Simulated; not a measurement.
**Run report: C₂H₂B, molecular dynamics**

C₂H₂B, multiplicity 2, SMILES B#C[CH2], computed with UKS PBE0-D4/def2-SVP.

Figures and captions count atoms from 1; the log counts them from 0 in places.

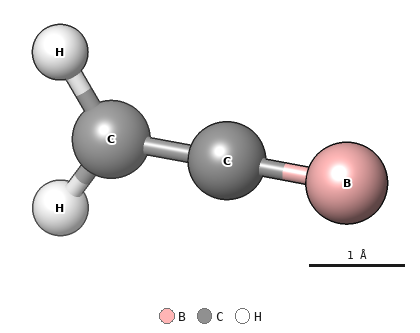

**Figure 1.** The starting structure (ball-and-stick view, seen at a tilt). Bond lengths as drawn: B–C 1.36 Å, C–C 1.32 Å and C–H 1.08 Å.

## The input
```yaml
crystal:
  periodic: [false, false, false]
  atoms:
    - {symbol: B, position_ang: [-1.444080, -0.821820, 1.307140]}
    - {symbol: C, position_ang: [-0.512420, -0.289150, 0.464120]}
    - {symbol: C, position_ang: [0.388170, 0.220460, -0.350790]}
    - {symbol: H, position_ang: [1.009980, -0.398360, -0.988460]}
    - {symbol: H, position_ang: [0.558350, 1.288880, -0.432000]}
basis:
  gaussian: {orbitals: def2-SVP}
magnetization: {spin_polarized: true, initial_magnetization: 1}
hamiltonian: {xc: pbe0, dispersion: d4}
md: {n_steps: 40, timestep: 0.5, temperature: 200, ensemble: nvt_langevin, seed: 287, friction: 0.01, initial_velocities: maxwell_boltzmann}
```

Run as:
```bash
dft run in.yaml --threads 2 --pin off --events-out ev --progress --plain --max-ram 3481MiB
```

## What the program printed
```
Functional definition: PBE0
  name "PBE0"
  cite "Adamo & Barone, J. Chem. Phys. 110, 6158 (1999) doi:10.1063/1.478522"
  cite "Perdew, Burke & Ernzerhof, Phys. Rev. Lett. 77, 3865 (1996) doi:10.1103/PhysRevLett.77.3865"
  parent pbe
  parameter a = 0.25
  parameter kappa = 0.804
  parameter beta = 0.06672455060314922
  exchange = (1 - a)*pbe_x(kappa = kappa, mu = beta*pi^2/3) + a*exact_x
  correlation = pbe_c(beta = beta)
603 factors; integrals over basis functions are off by at most 3.8e-4 eV
mean field evaluation 1: about -2766.2725 eV, gradient 3.1e1 eV
mean field evaluation 2: about -2752.7465 eV, gradient 5.6e1 eV
mean field evaluation 4: about -2771.4145 eV, gradient 6.1e0 eV
mean field evaluation 8: about -2771.6670 eV, gradient 1.3e-1 eV
mean field evaluation 16: about -2771.6680 eV, gradient 2.9e-4 eV
mean field evaluation 32: about -2770.7095 eV, gradient 5.6e0 eV
mean field -2771.66803772 eV, -101.8569216823 hartree, gradient 4.9e-5 eV, S^2 0.779460; 4 other end points of the search recorded, 0 dependent functions left out
the calculation of the forces begins
reference -2771.66805990 eV, -101.8569224971 hartree; 10, 9 occupied and 42, 43 virtual orbitals, 603 factors
md step     0: t =     0.00 fs  T =   160.0 K  F+E_penalty+E_count = -2771.72617743 eV  E_kin = 0.103408 eV  (83 SCF iters)
these checks for a lower state are left out or cut short: starts, cluster_reference, orbital_swaps, neighbouring_geometries, increment
603 factors; integrals over basis functions are off by at most 3.9e-4 eV
mean field -2771.67236960 eV, -101.8570808757 hartree, gradient 2.7e-5 eV, S^2 0.779421; 0 other end points of the search recorded, 0 dependent functions left out
the calculation of the forces begins
reference -2771.67239178 eV, -101.8570816908 hartree; 10, 9 occupied and 42, 43 virtual orbitals, 603 factors
md step     1: t =     0.50 fs  T =   160.8 K  F+E_penalty+E_count = -2771.73048930 eV  E_kin = 0.103927 eV  (41 SCF iters)
[... from here on the SCF iterations and repeated set-up lines of each step are left out, up to the last step ...]
md step     2: t =     1.00 fs  T =   155.7 K  F+E_penalty+E_count = -2771.73092384 eV  E_kin = 0.100632 eV  (36 SCF iters)
md step     3: t =     1.50 fs  T =   155.5 K  F+E_penalty+E_count = -2771.72682088 eV  E_kin = 0.100509 eV  (39 SCF iters)
md step     4: t =     2.00 fs  T =   131.2 K  F+E_penalty+E_count = -2771.71923762 eV  E_kin = 0.084824 eV  (36 SCF iters)
md step     5: t =     2.50 fs  T =   115.6 K  F+E_penalty+E_count = -2771.71055820 eV  E_kin = 0.074690 eV  (38 SCF iters)
md step     6: t =     3.00 fs  T =    94.2 K  F+E_penalty+E_count = -2771.70236806 eV  E_kin = 0.060902 eV  (36 SCF iters)
md step     7: t =     3.50 fs  T =    88.9 K  F+E_penalty+E_count = -2771.69729418 eV  E_kin = 0.057485 eV  (37 SCF iters)
md step     8: t =     4.00 fs  T =    87.4 K  F+E_penalty+E_count = -2771.69589023 eV  E_kin = 0.056460 eV  (38 SCF iters)
md step     9: t =     4.50 fs  T =    93.3 K  F+E_penalty+E_count = -2771.69779064 eV  E_kin = 0.060330 eV  (37 SCF iters)
md step    10: t =     5.00 fs  T =    87.1 K  F+E_penalty+E_count = -2771.70275008 eV  E_kin = 0.056299 eV  (39 SCF iters)
md step    11: t =     5.50 fs  T =    84.5 K  F+E_penalty+E_count = -2771.70837808 eV  E_kin = 0.054608 eV  (37 SCF iters)
md step    12: t =     6.00 fs  T =    96.7 K  F+E_penalty+E_count = -2771.71361655 eV  E_kin = 0.062525 eV  (38 SCF iters)
md step    13: t =     6.50 fs  T =   103.4 K  F+E_penalty+E_count = -2771.71751669 eV  E_kin = 0.066842 eV  (36 SCF iters)
md step    14: t =     7.00 fs  T =    96.5 K  F+E_penalty+E_count = -2771.71879754 eV  E_kin = 0.062356 eV  (36 SCF iters)
md step    15: t =     7.50 fs  T =    95.5 K  F+E_penalty+E_count = -2771.71791274 eV  E_kin = 0.061749 eV  (37 SCF iters)
md step    16: t =     8.00 fs  T =   100.6 K  F+E_penalty+E_count = -2771.71585724 eV  E_kin = 0.065006 eV  (36 SCF iters)
md step    17: t =     8.50 fs  T =    94.4 K  F+E_penalty+E_count = -2771.71330461 eV  E_kin = 0.061026 eV  (37 SCF iters)
md step    18: t =     9.00 fs  T =    89.6 K  F+E_penalty+E_count = -2771.71146125 eV  E_kin = 0.057932 eV  (37 SCF iters)
md step    19: t =     9.50 fs  T =    82.2 K  F+E_penalty+E_count = -2771.71088344 eV  E_kin = 0.053132 eV  (39 SCF iters)
md step    20: t =    10.00 fs  T =    76.3 K  F+E_penalty+E_count = -2771.71133982 eV  E_kin = 0.049322 eV  (39 SCF iters)
md step    21: t =    10.50 fs  T =    84.7 K  F+E_penalty+E_count = -2771.71215317 eV  E_kin = 0.054759 eV  (36 SCF iters)
md step    22: t =    11.00 fs  T =    89.5 K  F+E_penalty+E_count = -2771.71244794 eV  E_kin = 0.057852 eV  (36 SCF iters)
md step    23: t =    11.50 fs  T =    91.7 K  F+E_penalty+E_count = -2771.71186871 eV  E_kin = 0.059275 eV  (36 SCF iters)
md step    24: t =    12.00 fs  T =    89.8 K  F+E_penalty+E_count = -2771.71077825 eV  E_kin = 0.058070 eV  (36 SCF iters)
md step    25: t =    12.50 fs  T =    74.3 K  F+E_penalty+E_count = -2771.70916254 eV  E_kin = 0.048001 eV  (34 SCF iters)
md step    26: t =    13.00 fs  T =    64.6 K  F+E_penalty+E_count = -2771.70703120 eV  E_kin = 0.041737 eV  (34 SCF iters)
md step    27: t =    13.50 fs  T =    78.3 K  F+E_penalty+E_count = -2771.70496735 eV  E_kin = 0.050588 eV  (35 SCF iters)
md step    28: t =    14.00 fs  T =    80.5 K  F+E_penalty+E_count = -2771.70229317 eV  E_kin = 0.052022 eV  (37 SCF iters)
md step    29: t =    14.50 fs  T =    82.2 K  F+E_penalty+E_count = -2771.69915337 eV  E_kin = 0.053135 eV  (37 SCF iters)
md step    30: t =    15.00 fs  T =    62.9 K  F+E_penalty+E_count = -2771.69697468 eV  E_kin = 0.040634 eV  (38 SCF iters)
md step    31: t =    15.50 fs  T =    70.5 K  F+E_penalty+E_count = -2771.69648874 eV  E_kin = 0.045561 eV  (38 SCF iters)
md step    32: t =    16.00 fs  T =    73.1 K  F+E_penalty+E_count = -2771.69688123 eV  E_kin = 0.047259 eV  (37 SCF iters)
md step    33: t =    16.50 fs  T =    64.3 K  F+E_penalty+E_count = -2771.69768106 eV  E_kin = 0.041580 eV  (39 SCF iters)
md step    34: t =    17.00 fs  T =    66.5 K  F+E_penalty+E_count = -2771.69781163 eV  E_kin = 0.042981 eV  (37 SCF iters)
md step    35: t =    17.50 fs  T =    58.5 K  F+E_penalty+E_count = -2771.69614878 eV  E_kin = 0.037838 eV  (36 SCF iters)
md step    36: t =    18.00 fs  T =    54.2 K  F+E_penalty+E_count = -2771.69275644 eV  E_kin = 0.035030 eV  (37 SCF iters)
md step    37: t =    18.50 fs  T =    45.0 K  F+E_penalty+E_count = -2771.68829599 eV  E_kin = 0.029092 eV  (39 SCF iters)
md step    38: t =    19.00 fs  T =    34.8 K  F+E_penalty+E_count = -2771.68431261 eV  E_kin = 0.022507 eV  (39 SCF iters)
md step    39: t =    19.50 fs  T =    41.6 K  F+E_penalty+E_count = -2771.68246648 eV  E_kin = 0.026905 eV  (38 SCF iters)
these checks for a lower state are left out or cut short: starts, cluster_reference, orbital_swaps, neighbouring_geometries, increment
603 factors; integrals over basis functions are off by at most 3.8e-4 eV
mean field -2771.62421467 eV, -101.8553112146 hartree, gradient 1.8e-5 eV, S^2 0.780788; 0 other end points of the search recorded, 0 dependent functions left out
the calculation of the forces begins
reference -2771.62423676 eV, -101.8553120267 hartree; 10, 9 occupied and 42, 43 virtual orbitals, 603 factors
603 factors; integrals over basis functions are off by at most 3.8e-4 eV
mean field evaluation 288: about -2771.6235 eV, gradient 8.1e-2 eV
mean field evaluation 320: about -2770.4197 eV, gradient 5.4e0 eV
mean field -2771.62421467 eV, -101.8553112146 hartree, gradient 1.8e-5 eV, S^2 0.780788; 7 other end points of the search recorded, 0 dependent functions left out
the calculation of the forces begins
reference -2771.62423676 eV, -101.8553120267 hartree; 10, 9 occupied and 42, 43 virtual orbitals, 603 factors
md step    40: t =    20.00 fs  T =    50.3 K  F+E_penalty+E_count = -2771.68232522 eV  E_kin = 0.032482 eV  (96 SCF iters)
```

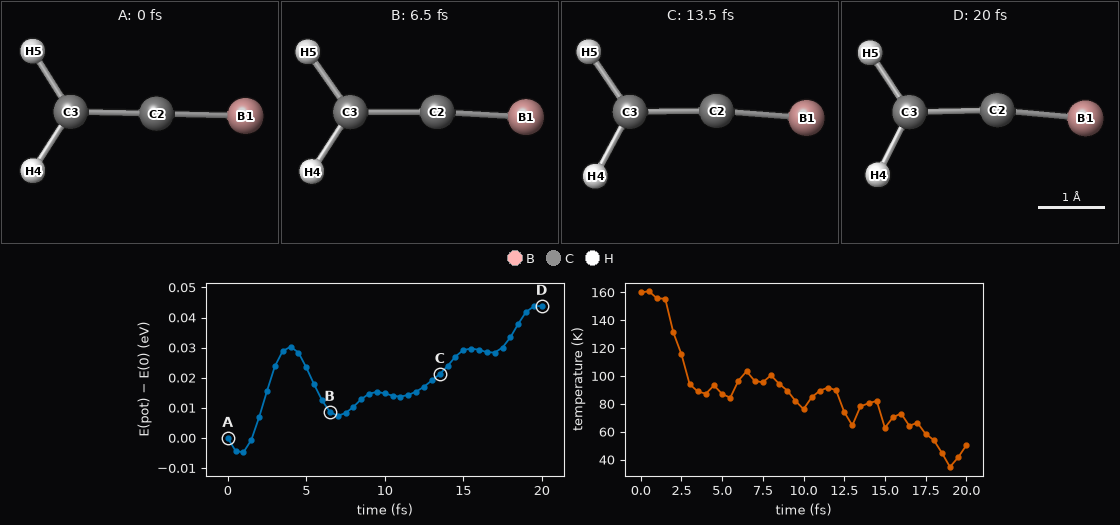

**Figure 2.** Frames of the molecular dynamics (ball-and-stick, seen at a tilt) above the curves, on which the letters mark them. The trajectory kept here has 41 frames over 20 fs. The temperature starts at 160 K, ranges from 35 to 161 K and averages 68 K over the second half. The potential energy ends 0.044 eV above its first value. After an unweighted best fit of the last frame on the first, the root-mean-square displacement is 0.06 Å.

```
Total energy: -2771.68234732 eV, -101.8574475503 hartree
Atom 0 at    -1.372663    -0.858040     1.358444 Å, force    -0.365460    -0.130186     0.269209 eV/Å
Atom 1 at    -0.548275    -0.262672     0.449948 Å, force     1.064095     0.490874    -0.961763 eV/Å
Atom 2 at     0.377070     0.202894    -0.409513 Å, force    -1.411323    -0.506803     1.611238 eV/Å
Atom 3 at     1.029158    -0.500528    -0.896833 Å, force     0.574381    -0.316318    -0.621589 eV/Å
Atom 4 at     0.524843     1.268211    -0.545711 Å, force     0.138307     0.462433    -0.297095 eV/Å
Dipole moment:     0.179180     0.081043    -0.146045 e Å
```

## Trajectory as extended XYZ (Å, eV, eV/Å), 18 of the 41 frames kept, from step=0 to step=40
```
5
Properties=species:S:1:pos:R:3:forces:R:3 step=0 time_fs=0.0 energy=-2771.72618 temperature=160.0
B    -1.4441   -0.8218    1.3071   -0.2680  -0.1497   0.2427
C    -0.5124   -0.2892    0.4641   -0.0885  -0.0584   0.0824
C     0.3882    0.2205   -0.3508   -0.0394  -0.0006   0.0288
H     1.0100   -0.3984   -0.9885    0.3215  -0.3486  -0.3285
H     0.5584    1.2889   -0.4320    0.0744   0.5573  -0.0254
5
Properties=species:S:1:pos:R:3:forces:R:3 step=2 time_fs=1.0 energy=-2771.73092 temperature=155.7
B    -1.4386   -0.8222    1.3110   -0.4378  -0.2403   0.3924
C    -0.5178   -0.2866    0.4650    0.2726   0.1273  -0.1996
C     0.3876    0.2194   -0.3518    0.2417  -0.2452  -0.3665
H     1.0196   -0.4091   -1.0052   -0.0902   0.0080   0.1266
H     0.5617    1.2915   -0.4551    0.0137   0.3501   0.0470
5
Properties=species:S:1:pos:R:3:forces:R:3 step=5 time_fs=2.5 energy=-2771.71056 temperature=115.6
B    -1.4316   -0.8237    1.3173   -0.6169  -0.3363   0.5562
C    -0.5244   -0.2826    0.4674    0.7459   0.3638  -0.5974
C     0.3874    0.2165   -0.3547    0.5543  -0.1888  -0.7596
H     1.0358   -0.4233   -1.0249   -0.5576   0.3879   0.6275
H     0.5716    1.3024   -0.4845   -0.1257  -0.2266   0.1733
5
Properties=species:S:1:pos:R:3:forces:R:3 step=7 time_fs=3.5 energy=-2771.69729 temperature=88.9
B    -1.4281   -0.8249    1.3220   -0.6345  -0.3418   0.5716
C    -0.5280   -0.2801    0.4677    0.9277   0.4475  -0.7481
C     0.3879    0.2143   -0.3576    0.5666  -0.0059  -0.7945
H     1.0417   -0.4268   -1.0293   -0.6500   0.4240   0.7218
H     0.5787    1.3078   -0.5010   -0.2098  -0.5238   0.2492
5
Properties=species:S:1:pos:R:3:forces:R:3 step=9 time_fs=4.5 energy=-2771.69779 temperature=93.3
B    -1.4257   -0.8265    1.3273   -0.5538  -0.2878   0.4923
C    -0.5311   -0.2772    0.4668    0.9661   0.4500  -0.7671
C     0.3888    0.2118   -0.3611    0.4170   0.2128  -0.6515
H     1.0414   -0.4267   -1.0257   -0.5635   0.2974   0.6268
H     0.5847    1.3089   -0.5147   -0.2659  -0.6724   0.2994
5
Properties=species:S:1:pos:R:3:forces:R:3 step=12 time_fs=6.0 energy=-2771.71362 temperature=96.7
B    -1.4228   -0.8293    1.3355   -0.3265  -0.1403   0.2646
C    -0.5342   -0.2733    0.4636    0.7872   0.3270  -0.5646
C     0.3901    0.2082   -0.3659   -0.0316   0.4907  -0.2308
H     1.0285   -0.4234   -1.0113   -0.1583  -0.1214   0.2180
H     0.5890    1.3000   -0.5284   -0.2708  -0.5559   0.3128
5
Properties=species:S:1:pos:R:3:forces:R:3 step=14 time_fs=7.0 energy=-2771.71880 temperature=96.5
B    -1.4208   -0.8319    1.3410   -0.1133  -0.0022   0.0467
C    -0.5350   -0.2706    0.4602    0.5215   0.1681  -0.2918
C     0.3903    0.2066   -0.3693   -0.3684   0.5687   0.1005
H     1.0171   -0.4226   -0.9992    0.1841  -0.4485  -0.1272
H     0.5883    1.2891   -0.5328   -0.2239  -0.2862   0.2718
5
Properties=species:S:1:pos:R:3:forces:R:3 step=16 time_fs=8.0 energy=-2771.71586 temperature=100.6
B    -1.4191   -0.8350    1.3466    0.1176   0.1486  -0.1943
C    -0.5354   -0.2685    0.4565    0.2190  -0.0134   0.0189
C     0.3901    0.2057   -0.3725   -0.6161   0.4212   0.3409
H     1.0103   -0.4251   -0.9886    0.4226  -0.6603  -0.3635
H     0.5832    1.2763   -0.5358   -0.1431   0.1039   0.1979
5
Properties=species:S:1:pos:R:3:forces:R:3 step=19 time_fs=9.5 energy=-2771.71088 temperature=82.2
B    -1.4158   -0.8407    1.3547    0.4164   0.3469  -0.5148
C    -0.5353   -0.2667    0.4517   -0.1774  -0.2368   0.4278
C     0.3884    0.2066   -0.3772   -0.6289  -0.2226   0.3624
H     1.0102   -0.4402   -0.9790    0.4037  -0.5498  -0.3412
H     0.5715    1.2614   -0.5412   -0.0138   0.6623   0.0658
5
Properties=species:S:1:pos:R:3:forces:R:3 step=21 time_fs=10.5 energy=-2771.71215 temperature=84.7
B    -1.4132   -0.8435    1.3589    0.5422   0.4343  -0.6563
C    -0.5353   -0.2655    0.4494   -0.3522  -0.3349   0.6070
C     0.3874    0.2070   -0.3798   -0.4101  -0.6867   0.1860
H     1.0172   -0.4581   -0.9750    0.1727  -0.2182  -0.1263
H     0.5638    1.2583   -0.5432    0.0473   0.8055  -0.0104
5
Properties=species:S:1:pos:R:3:forces:R:3 step=24 time_fs=12.0 energy=-2771.71078 temperature=89.8
B    -1.4080   -0.8468    1.3624    0.6127   0.4922  -0.7439
C    -0.5351   -0.2633    0.4474   -0.5384  -0.4286   0.7742
C     0.3846    0.2071   -0.3832    0.1025  -0.9850  -0.1851
H     1.0314   -0.4913   -0.9669   -0.2484   0.3966   0.2260
H     0.5530    1.2664   -0.5452    0.0716   0.5249  -0.0712
5
Properties=species:S:1:pos:R:3:forces:R:3 step=26 time_fs=13.0 energy=-2771.70703 temperature=64.6
B    -1.4041   -0.8489    1.3634    0.5871   0.4843  -0.7261
C    -0.5359   -0.2621    0.4468   -0.5380  -0.4121   0.7601
C     0.3828    0.2067   -0.3856    0.2896  -0.7857  -0.2773
H     1.0366   -0.5084   -0.9576   -0.3760   0.6350   0.3039
H     0.5490    1.2787   -0.5478    0.0374   0.0785  -0.0605
5
Properties=species:S:1:pos:R:3:forces:R:3 step=28 time_fs=14.0 energy=-2771.70229 temperature=80.5
B    -1.3999   -0.8507    1.3634    0.5038   0.4384  -0.6471
C    -0.5377   -0.2611    0.4466   -0.3988  -0.3166   0.6064
C     0.3816    0.2062   -0.3890    0.2899  -0.4462  -0.1890
H     1.0390   -0.5198   -0.9454   -0.3836   0.7249   0.2676
H     0.5476    1.2927   -0.5503   -0.0113  -0.4006  -0.0379
5
Properties=species:S:1:pos:R:3:forces:R:3 step=31 time_fs=15.5 energy=-2771.69649 temperature=70.5
B    -1.3924   -0.8525    1.3625    0.2650   0.2888  -0.4046
C    -0.5415   -0.2615    0.4472    0.0310  -0.0564   0.1482
C     0.3799    0.2048   -0.3956    0.0038   0.0254   0.2106
H     1.0387   -0.5245   -0.9275   -0.2329   0.6178   0.0773
H     0.5465    1.3076   -0.5509   -0.0670  -0.8756  -0.0315
5
Properties=species:S:1:pos:R:3:forces:R:3 step=33 time_fs=16.5 energy=-2771.69768 temperature=64.3
B    -1.3874   -0.8538    1.3615    0.0787   0.1665  -0.2079
C    -0.5439   -0.2624    0.4484    0.3754   0.1406  -0.2174
C     0.3791    0.2039   -0.4003   -0.4176   0.2093   0.6475
H     1.0335   -0.5196   -0.9164    0.0195   0.3545  -0.1552
H     0.5426    1.3074   -0.5497   -0.0560  -0.8709  -0.0669
5
Properties=species:S:1:pos:R:3:forces:R:3 step=35 time_fs=17.5 energy=-2771.69615 temperature=58.5
B    -1.3833   -0.8549    1.3609   -0.0887   0.0541  -0.0285
C    -0.5461   -0.2633    0.4497    0.6842   0.3150  -0.5466
C     0.3783    0.2036   -0.4043   -0.9120   0.2254   1.1199
H     1.0268   -0.5118   -0.9063    0.3278   0.0168  -0.4170
H     0.5370    1.2993   -0.5477   -0.0113  -0.6114  -0.1278
5
Properties=species:S:1:pos:R:3:forces:R:3 step=38 time_fs=19.0 energy=-2771.68431 temperature=34.8
B    -1.3770   -0.8565    1.3598   -0.2819  -0.0760   0.1791
C    -0.5480   -0.2637    0.4505    1.0045   0.4805  -0.8918
C     0.3780    0.2037   -0.4083   -1.4255  -0.1097   1.6085
H     1.0248   -0.5023   -0.8962    0.6196  -0.3268  -0.6569
H     0.5291    1.2809   -0.5443    0.0834   0.0320  -0.2389
5
Properties=species:S:1:pos:R:3:forces:R:3 step=40 time_fs=20.0 energy=-2771.68233 temperature=50.3
B    -1.3727   -0.8580    1.3584   -0.3655  -0.1302   0.2692
C    -0.5483   -0.2627    0.4499    1.0641   0.4909  -0.9618
C     0.3771    0.2029   -0.4095   -1.4113  -0.5068   1.6112
H     1.0292   -0.5005   -0.8968    0.5744  -0.3163  -0.6216
H     0.5248    1.2682   -0.5457    0.1383   0.4624  -0.2971
```

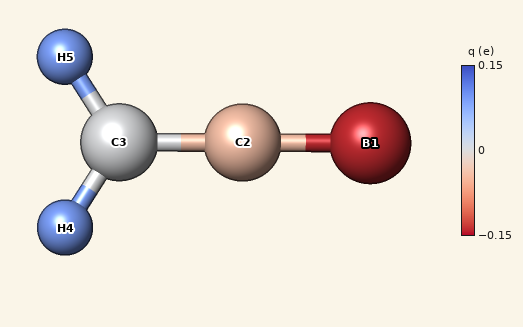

**Figure 3.** Mulliken charges, as the colour of each atom (ball-and-stick view, seen at a tilt; atoms are numbered from 1 in the order of the input). By element: B −0.14, C −0.04 to 0.00 and H +0.09 e.

## Results in brief

| quantity | value |
| --- | --- |
| outcome | finished |
| mean temperature over the second half | 68 K |
| trajectory | 40 steps, 20 fs |
| ensemble | nvt_langevin |
| temperature in the input | 200 K |
| time step | 0.5 fs |
| potential energy (last step) | −2771.6823 eV |
| mean-field energy (last step) | −2771.6242 eV |
| dispersion energy (last step) | −0.0581 eV |
| ⟨S²⟩ (last step) | 0.781 |
| SCF solution under orbital rotations (last step) | stable |
| largest force (length of the vector) (last step) | 2.201 eV/Å |
| dipole moment (last step) | 1.18 D |
| hardware | 2 threads of Arm Neoverse N1, 15 GiB of memory available, shared host |
| wall time | 57 s (CPU time 1.8 min) |
| peak memory | 0.11 GiB |

So short a trajectory is not equilibrated. The logged temperature at the start can lie below the typed one, since it is counted over all degrees of freedom. The mean temperature stays far from the 200 K of the thermostat over the second half: the run isn't equilibrated.
